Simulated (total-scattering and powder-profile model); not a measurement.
# LiFePO₄F: G(r) from the crystal structure

LiFePO₄F, triclinic, space group P1̄ (No. 2), with a = 5.212 Å, b = 5.366 Å, c = 7.397 Å, α = 106.8°, β = 108.8° and γ = 97.9° (computed by DFT). The reduced pair distribution function G(r) below was computed from this structure for X-rays, with data up to Q = 24 Å⁻¹.

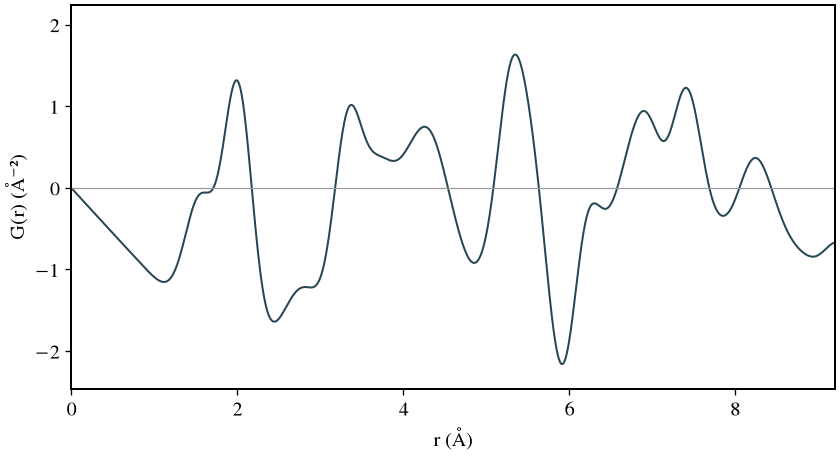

The first peak, at 1.60 Å, comes from P–O pairs: in the structure P has four O neighbours at 1.53 to 1.57 Å. Next come Li–F pairs at 1.94 Å, Fe–O pairs at 1.96 to 2.04 Å and Fe–F pairs at 2.02 Å. Below the first distance there are no pairs, so G(r) falls along −4πρ₀r, here with ρ₀ = 0.088 atoms/Å³. With X-rays a pair counts by the product of its electrons: Fe–Fe weighs 75 times as much as Li–Li.

```
pair  distance (Å)  neighbours per first atom
 P–O  1.53 to 1.57                          4
Li–F          1.94                          1
Fe–O  1.96 to 2.04                          4
Fe–F          2.02                          2
Li–O  2.07 to 2.22                          4
 O–O  2.43 to 2.57                          3
Li–P          2.67                          1
```
